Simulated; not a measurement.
# Angle-resolved view of the (001) face of NaBi (slab Na3Bi2), part 2 of 3

Aim: the bands that angle-resolved photoemission would see on the (001) face of NaBi (slab Na3Bi2), and the vacuum level. Spin–orbit coupling is left out of the bands unless a step names it.

DFT, LDA, plane-wave PAW, default files, scalar-relativistic.

So far, work function, upper face (eV): step 3 (relaxation) 2.90.

**4. Bands by layer**

This is the main run. States are solved along the surface zone's path and weighed by where they lie along the normal, since photoemission sees the top layers.

The input, input.yaml:

```yaml
crystal:
  lattice:
    - [3.40520362, 0.0, 0.0]
    - [0.0, 3.40520362, 0.0]
    - [0.0, 0.0, 25.73427724]
  atoms:
    - { symbol: Na, position: [0.5, 0.5, 0.6729855986] }
    - { symbol: Bi, position: [1.0, 1.0, 0.590597775] }
    - { symbol: Na, position: [0.5, 0.5, 0.5] }
    - { symbol: Bi, position: [1.0, 1.0, 0.409402225] }
    - { symbol: Na, position: [0.5, 0.5, 0.3270144014] }
kpoints:
  mp_grid: { grid: [12, 12, 1] }
scf:
  occupations: { method: fermi_dirac, width: 0.05 }
  n_extra_bands: 8
hamiltonian:
  xc: lda
  pseudopotentials: { kind: paw }
output:
  forces: true
  write_potential: true
  volumetric_format: []
  efg: { contact_densities: true }
  dos:
    projected: true
    de: 0.05
    e_range: [-30, 12]
    method: { smearing: { sigma: 0.15, scheme: gaussian } }
  eigenstates:
    kpoints:
      - [0.5, 0.5, 0.0]
      - [0.475, 0.475, 0.0]
      - [0.45, 0.45, 0.0]
      - [0.425, 0.425, 0.0]
      - [0.4, 0.4, 0.0]
      - [0.375, 0.375, 0.0]
      # [... 40 more points ...]
      - [0.5, 0.42857143, 0.0]
      - [0.5, 0.46428571, 0.0]
    e_range: [-8.0, 4.0]
    unfold:
      supercell_matrix: [[1, 0, 0], [0, 1, 0], [0, 0, 1]]
      layers:
        axis: 3
        edges: [0.155435, 0.429076, 0.452717, 0.547283, 0.570924, 0.844565]
```

On the command line:

```
$ dft run input.yaml --threads 2 --pin off --max-ram 4096MiB --backend cpu --events-out ev --progress --plain --runs-dir out
```

Numbers of over 12 decimals in the logs are rounded to 6 here.

The program printed:

```text
[...]
Crystal: 5 atoms, lattice volume = 298.400 Å³
Basis set: ecut = 420 eV, 5835 PW (Γ)
Bands: 37, of which v1, the nominal top of the filled ones, is band 29 counted from 1 (28 counted from 0)
Symmetry: 16 space group operations
[...]
k-points: 28 of 144
[...]
SCF iter   1: F=—  HF=-28572.593321 eV  |F-HF|=—  |Δ(HF+E_count)|=         —  Δρ=4.59e-3  dr2=9.50e-2  ethr=1.77e-3  ⟨swp⟩=9.6  Hψ=5051  notcnv=0  defer=7
[...]
SCF iter   7: F=-28572.570070 eV  HF=-28572.570070 eV  |F-HF|=5.91e-8  |Δ(HF+E_count)|=   2.25e-7  Δρ=3.40e-6  dr2=9.49e-8  ethr=1.75e-10  ⟨swp⟩=17.5  Hψ=8057  notcnv=0
SCF 1 converged in 7 iterations: F = -28572.570070 eV  dr2 = 9.49e-8
[...]
SCF converged after 7 iterations
Free energy (F): -28572.570070 eV
[...]
Internal energy: -28572.545124 eV  (E = F + TS)
E sigma→0 (E₀):  -28572.557597 eV
Entropy (-TS):   -0.024946 eV (-4.989 meV/atom)
Fermi energy:    1.741596 eV
[...]
--- Forces (eV/Å), atoms counted from 1 ---
  atom   1  Na     0.00000000     0.00000000     0.01498051
  atom   2  Bi     0.00000000     0.00000000     0.00508293
  atom   3  Na     0.00000000     0.00000000     0.00000000
  atom   4  Bi     0.00000000     0.00000000    -0.00508293
  atom   5  Na     0.00000000     0.00000000    -0.01498051
  max |Σ_I F_I| component: 0.00e0 eV/Å
[...]
atom   1  Na V_zz =    +0.621084   η = 0.0000   by run symmetry: allowed
            electrostatic potential = -971.923774 V   contact ρ = 5838.400067 e/Å³
  atom   2  Bi V_zz =   -61.087112   η = 0.0000   by run symmetry: allowed
            electrostatic potential = -17820.425148 V   contact ρ = 17837435.839036 e/Å³
  atom   3  Na V_zz =    -0.335141   η = 0.0000   by run symmetry: allowed
            electrostatic potential = -972.450621 V   contact ρ = 5837.779361 e/Å³
  atom   4  Bi V_zz =   -61.087112   η = 0.0000   by run symmetry: allowed
            electrostatic potential = -17820.425148 V   contact ρ = 17837435.839036 e/Å³
  atom   5  Na V_zz =    +0.621084   η = 0.0000   by run symmetry: allowed
            electrostatic potential = -971.923774 V   contact ρ = 5838.400067 e/Å³
--- Band table (eV; the first three rows and the last of 28) ---
  k-point 0: bands = [... 25 lower, -1.4718, 0.8569, 1.5038, 3.5431, 4.2218, 4.4230, 4.4230, 4.5308, ... 4 higher]
  k-point 1: bands = [... 25 lower, -1.3844, 0.9354, 1.5846, 3.3084, 3.5347, 3.7414, 4.3235, 4.5062, ... 4 higher]
  k-point 2: bands = [... 25 lower, -1.1285, 1.0771, 1.6997, 1.7890, 1.9765, 3.9385, 4.5838, 4.7455, ... 4 higher]
  k-point 27: bands = [... 25 lower, -1.0383, -0.9064, -0.9064, 1.5351, 2.4493, 4.0425, 4.3901, 5.2415, ... 4 higher]
```

Elapsed: 7.9 s, on 2 threads of AMD EPYC 9R45, shared host; peak memory 0.76 GiB.

This step gave:

| Item | Value |
| --- | --- |
| free energy | -28572.5701 eV |
| energy at zero smearing | -28572.5576 eV |
| smearing term TS | 0.02495 eV |
| Fermi energy | 1.742 eV |
| share of occupied states in no projected shell | 0.0041 of the occupied states in the window |
| DOS at the Fermi level | 2.875 states/eV/cell |
| work function, upper face | 2.869 eV |
| work function, lower face | 2.869 eV |

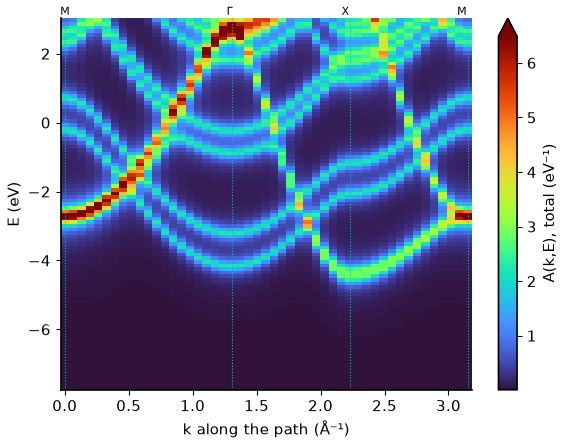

A(k,E), total over k along the path and E. Zero: Fermi level.

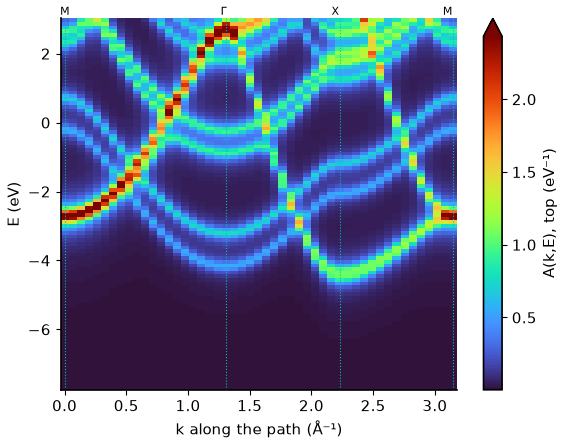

A(k,E), top over k along the path and E. Zero: Fermi level.

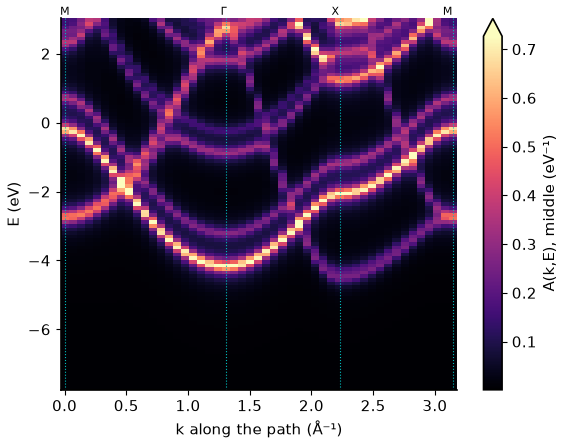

A(k,E), middle over k along the path and E. Zero: Fermi level.

Peaks of A(k,E) at the labelled points: for each region the eleven nearest the zero at most, each over 6 % of that point's highest, and the highest may be left out; weight and spread sum the levels within three half widths or 0.3 eV, so near peaks share levels. Peaks of the spectral function, the first 40 of 57 rows:

| point | weight on | E (eV) | A (1/eV) | weight near the peak | rms spread of levels (eV) |
| --- | --- | --- | --- | --- | --- |
| M | total | -2.72 | 7.127 | 4 | 0.066 |
| M | total | -0.2 | 2.225 | 1 | 0 |
| M | total | 0.7 | 2.232 | 1 | 0 |
| M | total | 2.32 | 2.555 | 2 | 0.174 |
| M | total | 2.64 | 2.613 | 2 | 0.174 |
| M | top | -2.7 | 2.699 | 1.516 | 0.066 |
| M | top | -0.2 | 0.573 | 0.254 | 0 |
| M | top | 0.7 | 0.704 | 0.316 | 0 |
| M | top | 2.32 | 0.857 | 0.716 | 0.173 |
| M | top | 2.64 | 0.981 | 0.716 | 0.173 |
| M | middle | -2.74 | 0.527 | 0.288 | 0.064 |
| M | middle | -0.2 | 0.71 | 0.328 | 0 |
| M | middle | 0.7 | 0.359 | 0.156 | 0 |
| M | middle | 2.3 | 0.378 | 0.224 | 0.161 |
| M | middle | 2.64 | 0.248 | 0.224 | 0.161 |
| Γ | total | -4.16 | 2.184 | 1 | 0 |
| Γ | total | -3.22 | 2.194 | 1 | 0 |
| Γ | total | -0.88 | 2.272 | 1 | 0 |
| Γ | total | -0.24 | 2.283 | 1 | 0 |
| Γ | total | 1.8 | 2.499 | 1 | 0 |
| Γ | total | 2.76 | 9.523 | 6 | 0.12 |
| Γ | top | -4.16 | 0.569 | 0.257 | 0 |
| Γ | top | -3.22 | 0.776 | 0.356 | 0 |
| Γ | top | -0.88 | 0.949 | 0.419 | 0 |
| Γ | top | -0.24 | 0.984 | 0.434 | 0 |
| Γ | top | 1.8 | 0.818 | 0.328 | 0 |
| Γ | top | 2.74 | 3.143 | 1.903 | 0.11 |
| Γ | middle | -4.16 | 0.737 | 0.345 | 0 |
| Γ | middle | -3.22 | 0.278 | 0.122 | 0 |
| Γ | middle | -0.88 | 0.327 | 0.149 | 0 |
| Γ | middle | -0.24 | 0.162 | 0.066 | 0 |
| Γ | middle | 1.8 | 0.348 | 0.153 | 0 |
| Γ | middle | 2.74 | 0.659 | 0.389 | 0.098 |
| X | total | -4.48 | 2.872 | 2 | 0.11 |
| X | total | -4.32 | 2.874 | 2 | 0.11 |
| X | total | -2.06 | 2.215 | 1 | 0 |
| X | total | -1.18 | 2.215 | 1 | 0 |
| X | total | 1.24 | 2.419 | 1 | 0 |
| X | total | 1.76 | 2.823 | 2 | 0.152 |
| X | total | 2.04 | 2.837 | 2 | 0.152 |

The DOS has structure finer than the step of the table below, so its rows give means over 2.5 eV, whole bins alone (the curve runs from -27.0 to 3.88 eV). Peaks (eV: height): total -25.02: 42.7, -24.52: 20.6, -22.43: 62.0; Bi 6p -3.83: 1.58, -2.83: 2.64, -1.52: 2.64, 0.07: 1.80; Bi 6s -10.53: 2.21; Na 3s 1.27: 1.43, 1.98: 1.45, 2.58: 1.06, 2.98: 1.13; Na 3p* 3.67: 3.37.

* holds the states left over by the projection beside any projected weight of its own. The DOS by E, zero at the Fermi level; means over each step; values in states/eV/cell:

| E (eV) | total | Bi 6p | Bi 6s | Na 3s | Na 3p* | Bi 5d | Na 2p |
| --- | --- | --- | --- | --- | --- | --- | --- |
| -25.0 | 7.20 | 0.00791 | 7.6e-4 | 0.00263 | 0 | 0.00317 | 7.19 |
| -22.5 | 8.00 | 0.00257 | 7.9e-4 | 0.00138 | 0.00324 | 7.99 | 0 |
| -20.0 | 0 | 0 | 0 | 0 | 0 | 0 | 0 |
| -17.5 | 0 | 0 | 0 | 0 | 0 | 0 | 0 |
| -15.0 | 0 | 0 | 0 | 0 | 0 | 0 | 0 |
| -12.5 | 0.422 | 0.0203 | 0.337 | 0.0633 | 0.00101 | 2.2e-4 | 0 |
| -10.0 | 1.18 | 0.0694 | 1.07 | 0.0388 | 0.00292 | 6.7e-4 | 0 |
| -7.5 | 1.8e-4 | 0 | 1.7e-4 | 0 | 0 | 0 | 0 |
| -5.0 | 0.372 | 0.317 | 0.00493 | 0.0479 | 0.00195 | 1.2e-4 | 0 |
| -2.5 | 2.30 | 1.93 | 0.0725 | 0.257 | 0.0361 | 0.00152 | 0 |
| 0.0 | 1.94 | 1.18 | 0.0744 | 0.541 | 0.146 | 0.00111 | 0 |
| 2.5 | 3.49 | 0.932 | 0.0274 | 0.954 | 1.57 | 0.00106 | 0 |

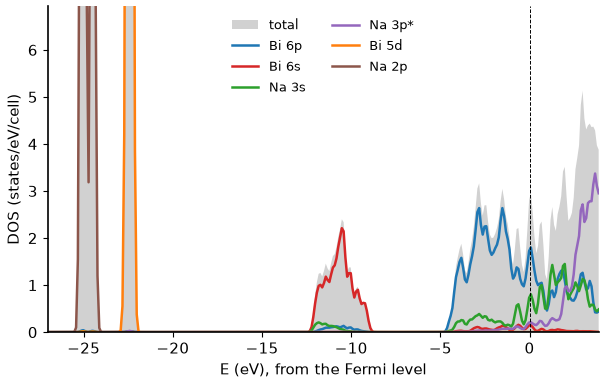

DOS, plotted against E. The peaks of deep states run off the scale.

Simulated valence spectra by photon energy, shown to 13 eV, since a deeper line would dwarf them at some energies; the 100 % can be that line's tail at the edge; this run's widths, added to any smearing of the DOS itself: Gaussian 0.35 eV, Lorentzian 0.1 eV. Intensity against binding energy, zero at the Fermi level; values in % of the maximum within 13 eV:

| binding energy (eV) | 21.2 eV | 40.8 eV | 1486.7 eV | 2150 eV | 5414.7 eV |
| --- | --- | --- | --- | --- | --- |
| 0 | 32.4 | 40.4 | 30.2 | 29.7 | 26.8 |
| 2 | 79.6 | 79.7 | 69.9 | 69.7 | 64.1 |
| 4 | 53.7 | 52.6 | 46.7 | 46.5 | 42.6 |
| 6 | 0.541 | 1.70 | 1.12 | 1.05 | 0.803 |
| 8 | 0.354 | 1.80 | 1.45 | 1.36 | 1.08 |
| 10 | 20.0 | 15.8 | 60.0 | 60.0 | 60.0 |
| 12 | - | 12.8 | 34.5 | 34.1 | 33.3 |

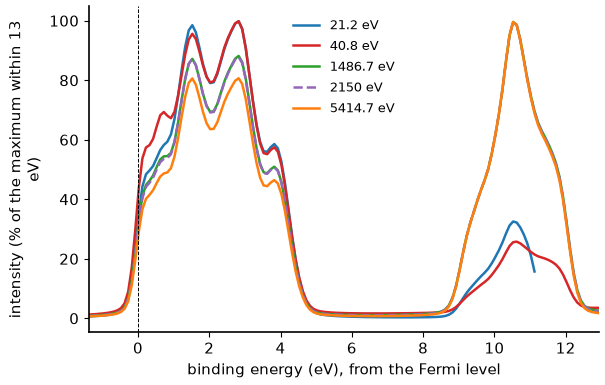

Intensity against binding energy.

Maxima picked by a test of local sharpness, so broad peaks and shoulders can be missing; peaks within 0.45 eV of a curve's cut are left out. Valence peaks, by row:

| photon energy (eV) | binding energy (eV) | height (% of the maximum within 13 eV) | main shell | its share (%) |
| --- | --- | --- | --- | --- |
| 21.2 | 10.55 | 32.65 | Bi 6s | 84.6 |
| 21.2 | 3.85 | 58.58 | Bi 6p | 97.79 |
| 21.2 | 2.8 | 100 | Bi 6p | 97 |
| 21.2 | 1.5 | 98.62 | Bi 6p | 97.14 |
| 40.8 | 25.05 | 22302 | Na 2p | 99.87 |
| 40.8 | 22.4 | 17088 | Bi 5d | 99.82 |
| 40.8 | 10.6 | 25.84 | Bi 6s | 64.08 |
| 40.8 | 3.8 | 57.5 | Bi 6p | 86.82 |
| 40.8 | 2.8 | 100 | Bi 6p | 84.59 |
| 40.8 | 1.55 | 95.6 | Bi 6p | 87.15 |
| 40.8 | 0.7 | 69.44 | Bi 6p | 67.65 |
| 1487 | 25.05 | 1309 | Na 2p | 98.17 |
| 1487 | 22.4 | 13888 | Bi 5d | 99.98 |
| 1487 | 10.55 | 100 | Bi 6s | 93.82 |
| 1487 | 3.85 | 50.96 | Bi 6p | 92.39 |
| 1487 | 2.8 | 88.25 | Bi 6p | 90.34 |
| 1487 | 1.5 | 87.28 | Bi 6p | 90.22 |
| 2150 | 25.05 | 650.1 | Na 2p | 96.66 |
| 2150 | 22.4 | 12557 | Bi 5d | 99.98 |
| 2150 | 10.55 | 100 | Bi 6s | 94.14 |
| 2150 | 3.85 | 50.76 | Bi 6p | 93.58 |
| 2150 | 2.8 | 87.92 | Bi 6p | 91.47 |
| 2150 | 1.5 | 87.3 | Bi 6p | 90.98 |
| 5415 | 25.05 | 113.3 | Na 2p | 89 |
| 5415 | 24.55 | 69.14 | Na 2p | 75.38 |
| 5415 | 22.4 | 7013 | Bi 5d | 99.99 |
| 5415 | 10.55 | 100 | Bi 6s | 95.32 |
| 5415 | 3.85 | 46.46 | Bi 6p | 95.22 |
| 5415 | 2.8 | 80.75 | Bi 6p | 92.77 |
| 5415 | 1.5 | 80.72 | Bi 6p | 91.65 |

The planar mean, electrostatic potential oscillates, so the rows of the table below give means over windows of 2.57 Å about each position, cut where the curve ends. Its maxima inside the range that stand out by 2 % of the span (Å: eV): 9.3: -0.0992, 11.9: 0.749, 13.9: 0.749, 16.4: -0.0992. Its minima: 8.4: -6.57, 10.6: -16.4, 12.9: -6.20, 15.2: -16.4, 17.3: -6.57.

From the Fermi level. Table of planar mean, electrostatic potential by z; means over each step:

| z (Å) | planar mean, electrostatic potential (eV) |
| --- | --- |
| 1.28 | 2.87 |
| 3.85 | 2.85 |
| 6.42 | 1.95 |
| 8.99 | -4.25 |
| 11.56 | -5.94 |
| 14.13 | -5.83 |
| 16.70 | -4.44 |
| 19.27 | 1.90 |
| 21.84 | 2.85 |
| 24.41 | 2.87 |

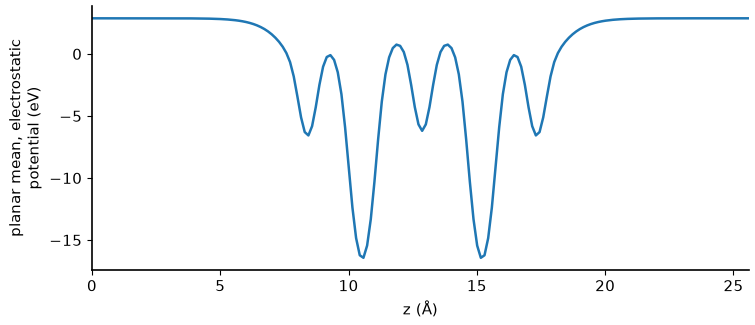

Planar mean, electrostatic potential, plotted against z.

Window up to 3.9 eV. Shell moments, by row:

| element | shell | occupied states an atom | centre of occupied part (eV) | rms width of occupied part (eV) | centre up to the window's top (eV) | rms width up to the window's top (eV) |
| --- | --- | --- | --- | --- | --- | --- |
| Na | 3s | 0.483 | -3.793 | 4.122 | 0.2372 | 3.559 |
| Na | 2p | 5.988 | -24.86 | 0.2796 | -24.86 | 0.2796 |
| Na | 3p* | 0.07943 | -2.379 | 4.317 | 2.727 | 1.664 |
| Bi | 6s | 1.91 | -9.942 | 2.599 | -9.541 | 3.304 |
| Bi | 6p | 3.771 | -2.515 | 2.237 | -1.087 | 2.815 |
| Bi | 5d | 9.997 | -22.42 | 0.3823 | -22.41 | 0.5197 |

Table of broadened DOS, unweighted empty DOS by E, zero at the Fermi level; read off at these points:

| E (eV) | broadened DOS, unweighted empty DOS (states/eV/cell) |
| --- | --- |
| -0.93 | 2.4e-5 |
| -0.62 | 0.00525 |
| -0.33 | 0.183 |
| -0.03 | 1.17 |
| 0.07 | 1.57 |
| 0.38 | 2.02 |
| 0.68 | 1.90 |
| 0.97 | 1.76 |
| 1.38 | 2.33 |
| 1.68 | 2.73 |
| 1.98 | 2.95 |
| 2.27 | 2.80 |
| 2.67 | 3.74 |
| 2.98 | 4.47 |
| 3.27 | 4.44 |

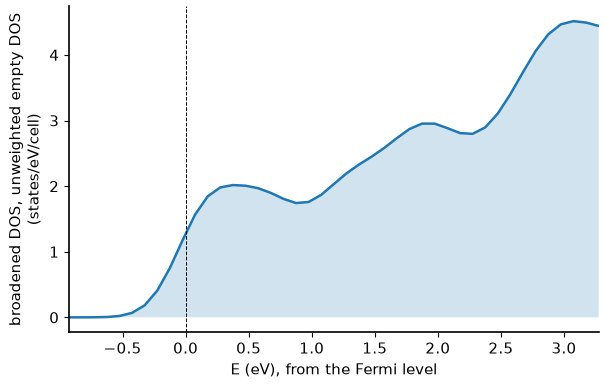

Broadened DOS, unweighted empty DOS, plotted against E.

Recipe: projected DOS times atomic cross section and asymmetry factor (unpolarised light, 45° from the beam), occupied states only, Fermi edge at 77 K, a Lorentzian width of 0.1 eV growing by 0 eV per eV of binding energy, and a resolution of 0.35 eV. Each atom is damped by exp[−depth/(λ cos θ)], θ = 75° from the normal, λ from the universal curve. Curves are cut 10 eV under the photon energy, above any shell that the free atom's threshold puts out of reach, or at the lower edge of the window: 11.2 eV at 21.2 eV, 27.1 eV at 40.8 eV, 27.1 eV at 1486.7 eV, 27.1 eV at 2150 eV and 27.1 eV at 5414.7 eV. A star in tables and legends marks shells that hold the states left over by the projection (0.4 % of the filled ones), a stand-in for orbitals that the files don't project on. Matrix elements of the solid and inelastic losses aren't modelled, nor non-dipole terms, which matter above 3 keV.

Share of each shell in the spectrum's area (%), by photon energy:

| shell | 21.2 eV | 40.8 eV | 1486.7 eV | 2150 eV | 5414.7 eV |
| --- | --- | --- | --- | --- | --- |
| Na 3s | 1.7 | 0.2 | 0.1 | 0.1 | 0.1 |
| Na 2p | 0.0 | 54.9 | 10.0 | 5.8 | 1.7 |
| Bi 6s | 11.9 | 0.1 | 2.0 | 2.3 | 4.2 |
| Bi 6p | 86.3 | 1.2 | 2.7 | 3.2 | 5.3 |
| Bi 5d | 0.0 | 43.4 | 85.1 | 88.6 | 88.6 |

Regions along c: top from 14.7 to 21.7 Å, middle from 11.7 to 14.1 Å.

States with weight above 0.08 nearest the zero at M of the zone, within the window kept, -4.5 to 3.0 eV (levels that the program groups as degenerate share a row):

| E (eV) | weight, total | weight, top | weight, middle |
| --- | --- | --- | --- |
| -2.78 | 2.00 | 0.74 | 0.18 |
| -2.65 | 2.00 | 0.78 | 0.11 |
| -0.21 | 1.00 | 0.25 | 0.33 |
| 0.71 | 1.00 | 0.32 | 0.16 |
| 2.30 | 1.00 | 0.33 | 0.15 |
| 2.65 | 1.00 | 0.39 | 0.07 |

States with weight above 0.08 nearest the zero at Γ of the zone, within the window kept, -4.5 to 3.0 eV (levels that the program groups as degenerate share a row):

| E (eV) | weight, total | weight, top | weight, middle |
| --- | --- | --- | --- |
| -4.17 | 1.00 | 0.26 | 0.34 |
| -3.21 | 1.00 | 0.36 | 0.12 |
| -0.89 | 1.00 | 0.42 | 0.15 |
| -0.24 | 1.00 | 0.43 | 0.07 |
| 1.80 | 1.00 | 0.33 | 0.15 |
| 2.48 | 1.00 | 0.30 | 0.03 |
| 2.68 | 2.00 | 0.74 | 0.17 |
| 2.79 | 2.00 | 0.77 | 0.11 |
| 2.85 | 1.00 | 0.10 | 0.08 |

States with weight above 0.08 nearest the zero at X of the zone, within the window kept, -4.5 to 3.0 eV (levels that the program groups as degenerate share a row):

| E (eV) | weight, total | weight, top | weight, middle |
| --- | --- | --- | --- |
| -4.51 | 1.00 | 0.36 | 0.10 |
| -4.29 | 1.00 | 0.39 | 0.05 |
| -2.06 | 1.00 | 0.25 | 0.34 |
| -1.18 | 1.00 | 0.33 | 0.15 |
| 1.23 | 1.00 | 0.33 | 0.27 |
| 1.74 | 1.00 | 0.46 | 0.03 |
| 2.04 | 1.00 | 0.42 | 0.15 |
| 2.59 | 1.00 | 0.45 | 0.05 |
| 2.90 | 1.00 | 0.33 | 0.30 |

The largest force component on a free atom is 0.015 eV/Å, so the atoms are at rest for these settings too. At the Fermi level the DOS is 2.88 states/eV a cell, and on the broadened curves Bi 6p holds 61 % of the total there.

(Part 2 of 3 ends here.)

[Logs are printed without paths, hosts, clocks, repeated set-up lines and the standing remarks that a program may print on its own settings, such as how far it seeks lower states.]

[Hosts, paths, dates, database ids (printed as entryN), source tags and the programs' standing remarks are cut or masked in the printed files.]

[Maps of the electrostatic potential energy from the program leave out the sawtooth potential of an applied field or a dipole correction, so their vacuum need not be flat; work functions include it.]
